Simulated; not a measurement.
# NaB+ (doublet): PBE, r2SCAN, PBE0 over a scan of the distance B1–Na2, cc-pVQZ, part 2 of 3

Gaussian basis; cc-pVQZ, all electrons in the functionals. Earlier steps stand in the parts before.

### 19 r2SCAN, 4.560 Å

in.yaml

```yaml
crystal:
  periodic: [false, false, false]
  atoms:
    - {symbol: B, position_ang: [0.000000, 0.000000, 0.000000]}
    - {symbol: Na, position_ang: [0.000000, 0.000000, 4.560000]}
basis:
  gaussian: {orbitals: cc-pVQZ}
total_charge: 1
magnetization: {spin_polarized: true, initial_magnetization: 1}
hamiltonian: {xc: {name: r2SCAN}}
output: {forces: true}
```

Launch:

```bash
$ dft run in.yaml --threads 1 --pin off --events-out ev --progress --plain --max-ram 2393MiB
```

Log, cut to the lines that bear on the results:

```text
Functional definition: r2SCAN
  name "r2SCAN"
  cite "Furness, Kaplan, Ning, Perdew & Sun, J. Phys. Chem. Lett. 11, 8208 (2020) doi:10.1021/acs.jpclett.0c02405"
  cite "Furness, Kaplan, Ning, Perdew & Sun, J. Phys. Chem. Lett. 11, 9248 (2020) doi:10.1021/acs.jpclett.0c03077"
  parent r2scan
[...]
433 factors; their error is unknown
[...]
mean field -5080.58799785 eV, -186.7081651746 hartree, gradient 4.4e-6 eV, S^2 0.757406; 5 other end points of the search recorded, 0 dependent functions left out
[...]
reference -5080.58802348 eV, -186.7081661165 hartree; 8, 7 occupied and 106, 107 virtual orbitals, 433 factors
Total energy: -5080.58802348 eV, -186.7081661165 hartree
Atom 0 at     0.000000     0.000000     0.000000 Å, force     0.000000    -0.000000     0.170497 eV/Å
Atom 1 at     0.000000     0.000000     4.560000 Å, force    -0.000000    -0.000000    -0.170497 eV/Å
Dipole moment:    -0.000000    -0.000000     1.076427 e Å
```

It took 18 s on 1 thread of Arm Neoverse V1, shared host.

From the report: ⟨S²⟩ of the determinant 0.757 (pure doublet: 0.75).

From 2.860 Å: +8.3 kcal/mol.

### 20 r2SCAN, 5.325 Å

in.yaml

```yaml
crystal:
  periodic: [false, false, false]
  atoms:
    - {symbol: B, position_ang: [0.000000, 0.000000, 0.000000]}
    - {symbol: Na, position_ang: [0.000000, 0.000000, 5.325000]}
basis:
  gaussian: {orbitals: cc-pVQZ}
total_charge: 1
magnetization: {spin_polarized: true, initial_magnetization: 1}
hamiltonian: {xc: {name: r2SCAN}}
```

The command is unchanged.

Log, cut to the lines that bear on the results:

```text
Functional definition: r2SCAN
  name "r2SCAN"
  cite "Furness, Kaplan, Ning, Perdew & Sun, J. Phys. Chem. Lett. 11, 8208 (2020) doi:10.1021/acs.jpclett.0c02405"
  cite "Furness, Kaplan, Ning, Perdew & Sun, J. Phys. Chem. Lett. 11, 9248 (2020) doi:10.1021/acs.jpclett.0c03077"
  parent r2scan
[...]
433 factors; their error is unknown
[...]
mean field -5080.48909700 eV, -186.7045306356 hartree, gradient 7.2e-6 eV, S^2 0.757433; 5 other end points of the search recorded, 0 dependent functions left out
reference -5080.48912389 eV, -186.7045316238 hartree; 8, 7 occupied and 106, 107 virtual orbitals, 433 factors
Total energy: -5080.48912389 eV, -186.7045316238 hartree
```

Wall time 16 s (1 thread of Arm Neoverse V1, shared host).

From the report: ⟨S²⟩ of the determinant 0.757 (pure doublet: 0.75).

From 2.860 Å: +10.6 kcal/mol.

### 21 r2SCAN, 6.303 Å

in.yaml: that of step 20 with these lines changed.

```diff
@@ -4,3 +4,3 @@
     - {symbol: B, position_ang: [0.000000, 0.000000, 0.000000]}
-    - {symbol: Na, position_ang: [0.000000, 0.000000, 5.325000]}
+    - {symbol: Na, position_ang: [0.000000, 0.000000, 6.303000]}
 basis:
```

Same command.

Log, cut to the lines that bear on the results:

```text
Functional definition: r2SCAN
  name "r2SCAN"
  cite "Furness, Kaplan, Ning, Perdew & Sun, J. Phys. Chem. Lett. 11, 8208 (2020) doi:10.1021/acs.jpclett.0c02405"
  cite "Furness, Kaplan, Ning, Perdew & Sun, J. Phys. Chem. Lett. 11, 9248 (2020) doi:10.1021/acs.jpclett.0c03077"
  parent r2scan
[...]
433 factors; their error is unknown
[...]
mean field -5080.42769934 eV, -186.7022743132 hartree, gradient 2.1e-6 eV, S^2 0.757607; 6 other end points of the search recorded, 0 dependent functions left out
reference -5080.42772912 eV, -186.7022754077 hartree; 8, 7 occupied and 106, 107 virtual orbitals, 433 factors
Total energy: -5080.42772912 eV, -186.7022754077 hartree
```

Run time: 18 s. Hardware: 1 thread of Arm Neoverse V1, shared host.

From the report: ⟨S²⟩ of the determinant 0.758 (pure doublet: 0.75).

From 2.860 Å: +12.0 kcal/mol.

### 22 r2SCAN, 7.718 Å

in.yaml: that of step 21 with these lines changed.

```diff
@@ -4,3 +4,3 @@
     - {symbol: B, position_ang: [0.000000, 0.000000, 0.000000]}
-    - {symbol: Na, position_ang: [0.000000, 0.000000, 6.303000]}
+    - {symbol: Na, position_ang: [0.000000, 0.000000, 7.718000]}
 basis:
```

Same command.

Log, cut to the lines that bear on the results:

```text
Functional definition: r2SCAN
  name "r2SCAN"
  cite "Furness, Kaplan, Ning, Perdew & Sun, J. Phys. Chem. Lett. 11, 8208 (2020) doi:10.1021/acs.jpclett.0c02405"
  cite "Furness, Kaplan, Ning, Perdew & Sun, J. Phys. Chem. Lett. 11, 9248 (2020) doi:10.1021/acs.jpclett.0c03077"
  parent r2scan
[...]
433 factors; their error is unknown
[...]
mean field -5080.39346388 eV, -186.7010161833 hartree, gradient 3.9e-6 eV, S^2 0.757718; 6 other end points of the search recorded, 0 dependent functions left out
reference -5080.39349936 eV, -186.7010174872 hartree; 8, 7 occupied and 106, 107 virtual orbitals, 433 factors
Total energy: -5080.39349936 eV, -186.7010174872 hartree
```

It took 18 s on 1 thread of Arm Neoverse V1, shared host.

From the report: ⟨S²⟩ of the determinant 0.758 (pure doublet: 0.75).

From 2.860 Å: +12.8 kcal/mol.

### 23 r2SCAN, 9.603 Å

in.yaml: that of step 22 with these lines changed.

```diff
@@ -4,3 +4,3 @@
     - {symbol: B, position_ang: [0.000000, 0.000000, 0.000000]}
-    - {symbol: Na, position_ang: [0.000000, 0.000000, 7.718000]}
+    - {symbol: Na, position_ang: [0.000000, 0.000000, 9.603000]}
 basis:
```

The command is unchanged.

Log, cut to the lines that bear on the results:

```text
Functional definition: r2SCAN
  name "r2SCAN"
  cite "Furness, Kaplan, Ning, Perdew & Sun, J. Phys. Chem. Lett. 11, 8208 (2020) doi:10.1021/acs.jpclett.0c02405"
  cite "Furness, Kaplan, Ning, Perdew & Sun, J. Phys. Chem. Lett. 11, 9248 (2020) doi:10.1021/acs.jpclett.0c03077"
  parent r2scan
[...]
433 factors; their error is unknown
[...]
mean field -5080.38721799 eV, -186.7007866509 hartree, gradient 2.9e-6 eV, S^2 0.756923; 10 other end points of the search recorded, 0 dependent functions left out
reference -5080.38726151 eV, -186.7007882502 hartree; 8, 7 occupied and 106, 107 virtual orbitals, 433 factors
Total energy: -5080.38726151 eV, -186.7007882502 hartree
```

Run time: 39 s. Hardware: 1 thread of Arm Neoverse V1, shared host.

From the report: ⟨S²⟩ of the determinant 0.757 (pure doublet: 0.75).

From 2.860 Å: +12.9 kcal/mol.

### 24 PBE0, 2.269 Å

in.yaml

```yaml
crystal:
  periodic: [false, false, false]
  atoms:
    - {symbol: B, position_ang: [0.000000, 0.000000, 0.000000]}
    - {symbol: Na, position_ang: [0.000000, 0.000000, 2.269000]}
basis:
  gaussian: {orbitals: cc-pVQZ}
total_charge: 1
magnetization: {spin_polarized: true, initial_magnetization: 1}
hamiltonian: {xc: {name: PBE0}}
output: {forces: true, orbitals: {seedname: orbitals}}
```

Launched as before.

Log, cut to the lines that bear on the results:

```text
Functional definition: PBE0
  name "PBE0"
  cite "Adamo & Barone, J. Chem. Phys. 110, 6158 (1999) doi:10.1063/1.478522"
  cite "Perdew, Burke & Ernzerhof, Phys. Rev. Lett. 77, 3865 (1996) doi:10.1103/PhysRevLett.77.3865"
  parent pbe
[...]
438 factors; their error is unknown
[...]
mean field -5078.03571886 eV, -186.6143706517 hartree, gradient 2.8e-6 eV, S^2 0.753531; 1 other end points of the search recorded, 0 dependent functions left out
[...]
reference -5078.03575330 eV, -186.6143719177 hartree; 8, 7 occupied and 106, 107 virtual orbitals, 438 factors
Total energy: -5078.03575330 eV, -186.6143719177 hartree
Atom 0 at     0.000000     0.000000     0.000000 Å, force    -0.000000    -0.000000    -2.006795 eV/Å
Atom 1 at     0.000000     0.000000     2.269000 Å, force     0.000000     0.000000     2.006795 eV/Å
Dipole moment:     0.000000    -0.000000     0.345039 e Å
```

Run time: 6 s. Hardware: 1 thread of Arm Neoverse V1, shared host.

From the report: ⟨S²⟩ of the determinant 0.754 (pure doublet: 0.75).

The fields below are evaluated on a grid from the run's orbitals.

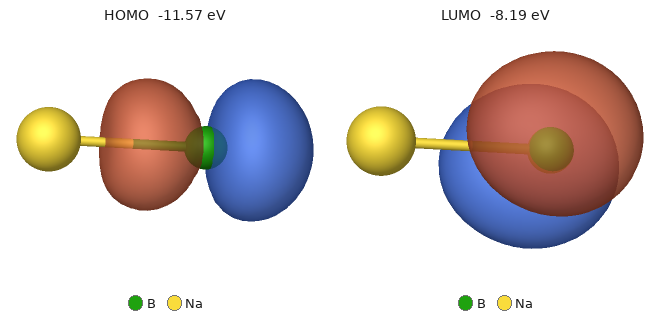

Frontier orbitals at PBE0/cc-pVQZ (alpha spin); each surface holds 70 % of the orbital's density, blue and red mark the sign.

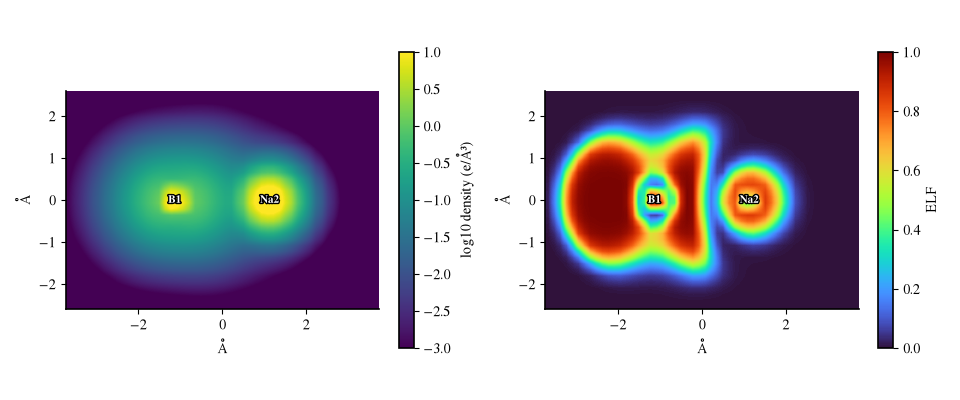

Density (left) and ELF (right) in a plane through or near 2 of the atoms.

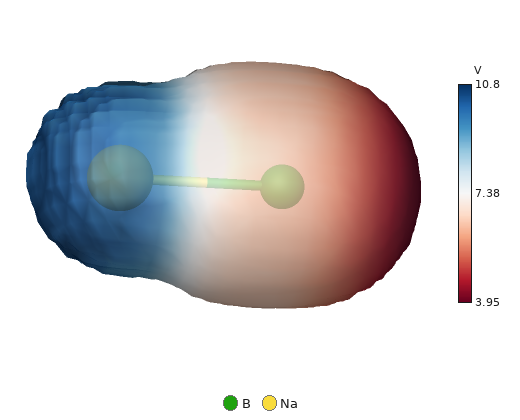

The potential that a unit positive charge feels on the 0.002 e/bohr³ surface, from 3.95 V near B1 to 10.81 V near Na2.

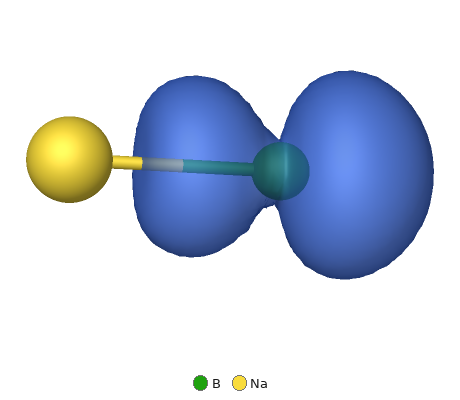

Spin density at ±0.03 e/Å³ (alpha excess blue, beta excess red).

### 25 PBE0, 2.580 Å

in.yaml: that of step 24 with these lines changed.

```diff
@@ -4,3 +4,3 @@
     - {symbol: B, position_ang: [0.000000, 0.000000, 0.000000]}
-    - {symbol: Na, position_ang: [0.000000, 0.000000, 2.269000]}
+    - {symbol: Na, position_ang: [0.000000, 0.000000, 2.580000]}
 basis:
```

The command is unchanged.

Log, cut to the lines that bear on the results:

```text
Functional definition: PBE0
  name "PBE0"
  cite "Adamo & Barone, J. Chem. Phys. 110, 6158 (1999) doi:10.1063/1.478522"
  cite "Perdew, Burke & Ernzerhof, Phys. Rev. Lett. 77, 3865 (1996) doi:10.1103/PhysRevLett.77.3865"
  parent pbe
[...]
438 factors; their error is unknown
[...]
mean field -5078.39202411 eV, -186.6274646283 hartree, gradient 2.6e-5 eV, S^2 0.754000; 1 other end points of the search recorded, 0 dependent functions left out
[...]
reference -5078.39206014 eV, -186.6274659525 hartree; 8, 7 occupied and 106, 107 virtual orbitals, 438 factors
Total energy: -5078.39206014 eV, -186.6274659525 hartree
Atom 0 at     0.000000     0.000000     0.000000 Å, force    -0.000000     0.000000    -0.518365 eV/Å
Atom 1 at     0.000000     0.000000     2.580000 Å, force     0.000000    -0.000000     0.518365 eV/Å
Dipole moment:    -0.000000    -0.000000     0.392635 e Å
```

Wall time 4.1 s (1 thread of Arm Neoverse V1, shared host).

From the report: ⟨S²⟩ of the determinant 0.754 (pure doublet: 0.75).

### 26 PBE0, 2.860 Å

in.yaml

```yaml
crystal:
  periodic: [false, false, false]
  atoms:
    - {symbol: B, position_ang: [0.000000, 0.000000, 0.000000]}
    - {symbol: Na, position_ang: [0.000000, 0.000000, 2.860400]}
basis:
  gaussian: {orbitals: cc-pVQZ}
total_charge: 1
magnetization: {spin_polarized: true, initial_magnetization: 1}
hamiltonian: {xc: {name: PBE0}}
output: {orbitals: {seedname: orbitals}}
```

Launched as before.

Log, cut to the lines that bear on the results:

```text
Functional definition: PBE0
  name "PBE0"
  cite "Adamo & Barone, J. Chem. Phys. 110, 6158 (1999) doi:10.1063/1.478522"
  cite "Perdew, Burke & Ernzerhof, Phys. Rev. Lett. 77, 3865 (1996) doi:10.1103/PhysRevLett.77.3865"
  parent pbe
[...]
438 factors; their error is unknown
[...]
mean field -5078.45250619 eV, -186.6296873038 hartree, gradient 2.8e-5 eV, S^2 0.754325; 1 other end points of the search recorded, 0 dependent functions left out
reference -5078.45254374 eV, -186.6296886838 hartree; 8, 7 occupied and 106, 107 virtual orbitals, 438 factors
Total energy: -5078.45254374 eV, -186.6296886838 hartree
```

Wall time 3.8 s (1 thread of Arm Neoverse V1, shared host).

From the report: ⟨S²⟩ of the determinant 0.754 (pure doublet: 0.75).

Orbitals, density, ELF and potential are computed afterwards from the orbital file.

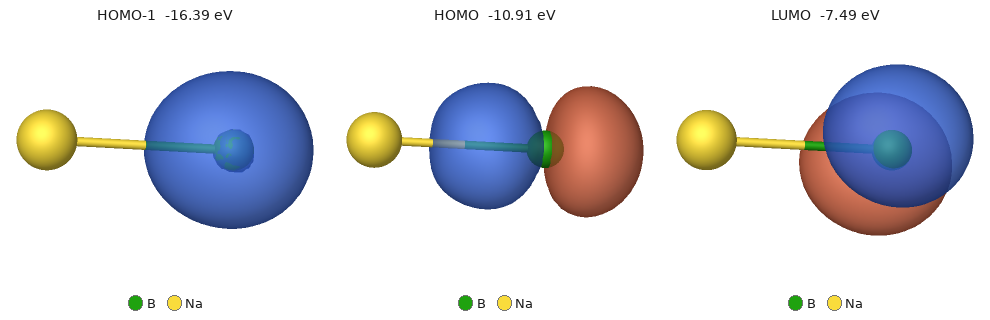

Frontier orbitals at PBE0/cc-pVQZ (alpha spin); each surface holds 70 % of the orbital's density, blue and red mark the sign.

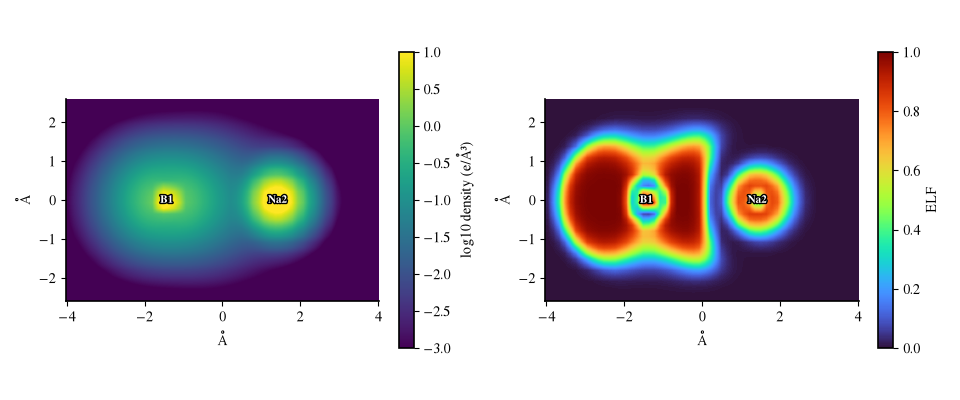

Density (left) and ELF (right) in a plane through or near 2 of the atoms.

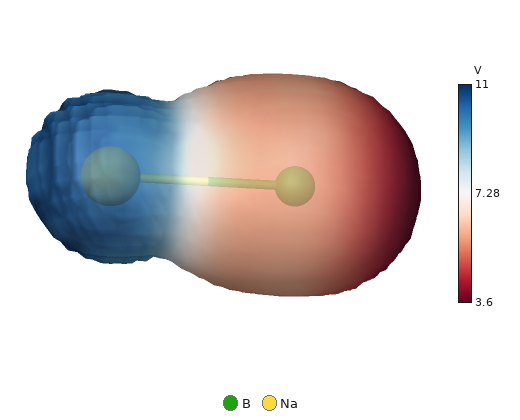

The potential that a unit positive charge feels on the 0.002 e/bohr³ surface, from 3.60 V near B1 to 10.95 V near Na2.

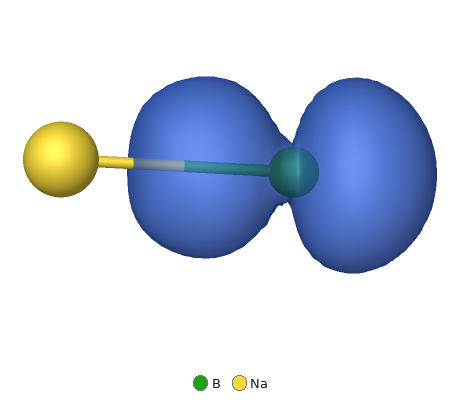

Spin density at ±0.02 e/Å³ (alpha excess blue, beta excess red).

### 27 PBE0, 3.160 Å

in.yaml

```yaml
crystal:
  periodic: [false, false, false]
  atoms:
    - {symbol: B, position_ang: [0.000000, 0.000000, 0.000000]}
    - {symbol: Na, position_ang: [0.000000, 0.000000, 3.160000]}
basis:
  gaussian: {orbitals: cc-pVQZ}
total_charge: 1
magnetization: {spin_polarized: true, initial_magnetization: 1}
hamiltonian: {xc: {name: PBE0}}
output: {forces: true, orbitals: {seedname: orbitals}}
```

Launched as before.

Log, cut to the lines that bear on the results:

```text
Functional definition: PBE0
  name "PBE0"
  cite "Adamo & Barone, J. Chem. Phys. 110, 6158 (1999) doi:10.1063/1.478522"
  cite "Perdew, Burke & Ernzerhof, Phys. Rev. Lett. 77, 3865 (1996) doi:10.1103/PhysRevLett.77.3865"
  parent pbe
[...]
438 factors; their error is unknown
[...]
mean field -5078.41249541 eV, -186.6282169349 hartree, gradient 1.2e-5 eV, S^2 0.754479; 1 other end points of the search recorded, 0 dependent functions left out
[...]
reference -5078.41253477 eV, -186.6282183813 hartree; 8, 7 occupied and 106, 107 virtual orbitals, 438 factors
Total energy: -5078.41253477 eV, -186.6282183813 hartree
Atom 0 at     0.000000     0.000000     0.000000 Å, force     0.000000    -0.000000     0.220357 eV/Å
Atom 1 at     0.000000     0.000000     3.160000 Å, force    -0.000000    -0.000000    -0.220357 eV/Å
Dipole moment:     0.000000     0.000000     0.534567 e Å
```

Run time: 4.3 s. Hardware: 1 thread of Arm Neoverse V1, shared host.

From the report: ⟨S²⟩ of the determinant 0.754 (pure doublet: 0.75).

From 2.860 Å: +0.9 kcal/mol.

### 28 PBE0, 3.477 Å

in.yaml: that of step 27 with these lines changed.

```diff
@@ -4,3 +4,3 @@
     - {symbol: B, position_ang: [0.000000, 0.000000, 0.000000]}
-    - {symbol: Na, position_ang: [0.000000, 0.000000, 3.160000]}
+    - {symbol: Na, position_ang: [0.000000, 0.000000, 3.477000]}
 basis:
```

Same command.

Log, cut to the lines that bear on the results:

```text
Functional definition: PBE0
  name "PBE0"
  cite "Adamo & Barone, J. Chem. Phys. 110, 6158 (1999) doi:10.1063/1.478522"
  cite "Perdew, Burke & Ernzerhof, Phys. Rev. Lett. 77, 3865 (1996) doi:10.1103/PhysRevLett.77.3865"
  parent pbe
[...]
438 factors; their error is unknown
[...]
mean field -5078.33054558 eV, -186.6252053339 hartree, gradient 1.4e-5 eV, S^2 0.754456; 1 other end points of the search recorded, 0 dependent functions left out
[...]
reference -5078.33058685 eV, -186.6252068505 hartree; 8, 7 occupied and 106, 107 virtual orbitals, 438 factors
Total energy: -5078.33058685 eV, -186.6252068505 hartree
Atom 0 at     0.000000     0.000000     0.000000 Å, force    -0.000000     0.000000     0.279435 eV/Å
Atom 1 at     0.000000     0.000000     3.477000 Å, force    -0.000000    -0.000000    -0.279435 eV/Å
Dipole moment:     0.000000    -0.000000     0.632508 e Å
```

It took 4.2 s on 1 thread of Arm Neoverse V1, shared host.

From the report: ⟨S²⟩ of the determinant 0.754 (pure doublet: 0.75).

From 2.860 Å: +2.8 kcal/mol.

The fields below are evaluated on a grid from the run's orbitals.

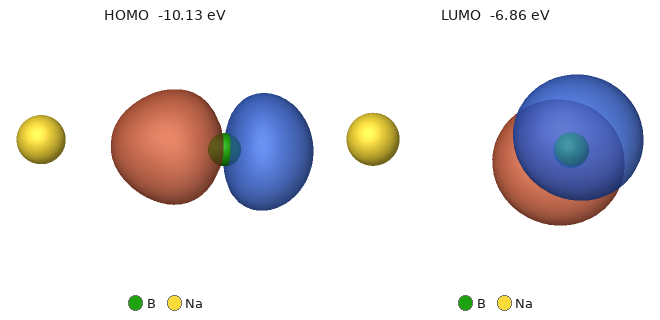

Frontier orbitals at PBE0/cc-pVQZ (alpha spin); each surface holds 70 % of the orbital's density, blue and red mark the sign.

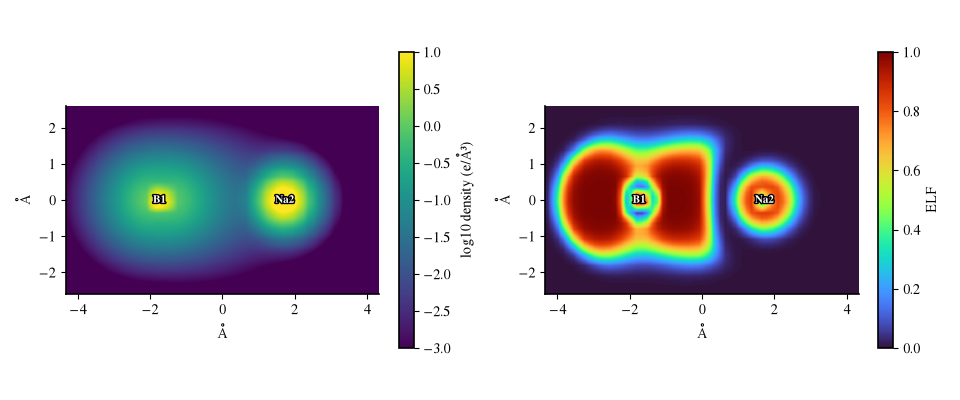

Density (left) and ELF (right) in a plane through or near 2 of the atoms.

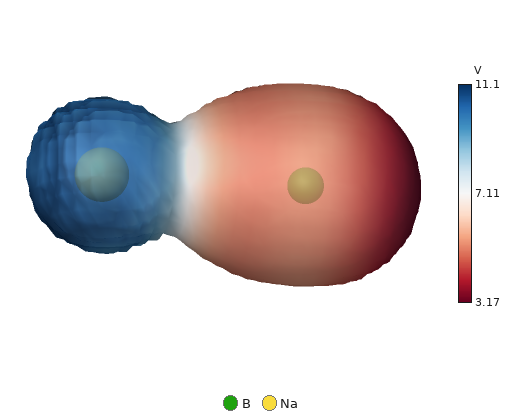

Electrostatic potential on the surface of density 0.002 e/bohr³; red is low, blue high. It runs from 3.17 V near B1 to 11.06 V near Na2.

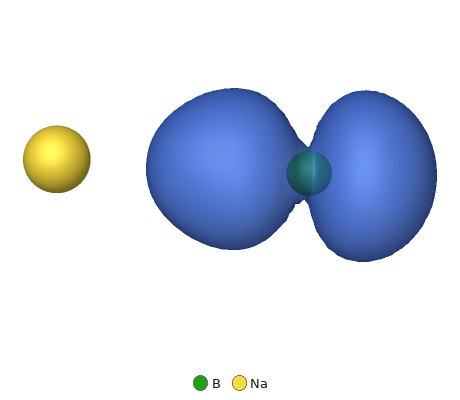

Spin density at ±0.02 e/Å³ (alpha excess blue, beta excess red).

### 29 PBE0, 3.996 Å

in.yaml: that of step 28 with these lines changed.

```diff
@@ -4,3 +4,3 @@
     - {symbol: B, position_ang: [0.000000, 0.000000, 0.000000]}
-    - {symbol: Na, position_ang: [0.000000, 0.000000, 3.477000]}
+    - {symbol: Na, position_ang: [0.000000, 0.000000, 3.996000]}
 basis:
```

Launched as before.

Log, cut to the lines that bear on the results:

```text
Functional definition: PBE0
  name "PBE0"
  cite "Adamo & Barone, J. Chem. Phys. 110, 6158 (1999) doi:10.1063/1.478522"
  cite "Perdew, Burke & Ernzerhof, Phys. Rev. Lett. 77, 3865 (1996) doi:10.1103/PhysRevLett.77.3865"
  parent pbe
[...]
438 factors; their error is unknown
[...]
mean field -5078.18989429 eV, -186.6200364946 hartree, gradient 1.7e-5 eV, S^2 0.754263; 1 other end points of the search recorded, 0 dependent functions left out
[...]
reference -5078.18993828 eV, -186.6200381109 hartree; 8, 7 occupied and 106, 107 virtual orbitals, 438 factors
Total energy: -5078.18993828 eV, -186.6200381109 hartree
Atom 0 at     0.000000     0.000000     0.000000 Å, force    -0.000000     0.000000     0.249033 eV/Å
Atom 1 at     0.000000     0.000000     3.996000 Å, force     0.000000    -0.000000    -0.249033 eV/Å
Dipole moment:     0.000000    -0.000000     0.817658 e Å
```

Run time: 5.5 s. Hardware: 1 thread of Arm Neoverse V1, shared host.

From the report: ⟨S²⟩ of the determinant 0.754 (pure doublet: 0.75).

From 2.860 Å: +6.1 kcal/mol.

### 30 PBE0, 4.560 Å

in.yaml: that of step 29 with these lines changed.

```diff
@@ -4,3 +4,3 @@
     - {symbol: B, position_ang: [0.000000, 0.000000, 0.000000]}
-    - {symbol: Na, position_ang: [0.000000, 0.000000, 3.996000]}
+    - {symbol: Na, position_ang: [0.000000, 0.000000, 4.560000]}
 basis:
```

Launched as before.

Log, cut to the lines that bear on the results:

```text
Functional definition: PBE0
  name "PBE0"
  cite "Adamo & Barone, J. Chem. Phys. 110, 6158 (1999) doi:10.1063/1.478522"
  cite "Perdew, Burke & Ernzerhof, Phys. Rev. Lett. 77, 3865 (1996) doi:10.1103/PhysRevLett.77.3865"
  parent pbe
[...]
438 factors; their error is unknown
[...]
mean field -5078.06946958 eV, -186.6156109679 hartree, gradient 6.2e-6 eV, S^2 0.754113; 1 other end points of the search recorded, 0 dependent functions left out
[...]
reference -5078.06951588 eV, -186.6156126695 hartree; 8, 7 occupied and 106, 107 virtual orbitals, 438 factors
Total energy: -5078.06951588 eV, -186.6156126695 hartree
Atom 0 at     0.000000     0.000000     0.000000 Å, force    -0.000000    -0.000000     0.177515 eV/Å
Atom 1 at     0.000000     0.000000     4.560000 Å, force    -0.000000     0.000000    -0.177515 eV/Å
Dipole moment:    -0.000000    -0.000000     1.045417 e Å
```

It took 5.5 s on 1 thread of Arm Neoverse V1, shared host.

From the report: ⟨S²⟩ of the determinant 0.754 (pure doublet: 0.75).

From 2.860 Å: +8.8 kcal/mol.

(Continued in part 3 of 3.)
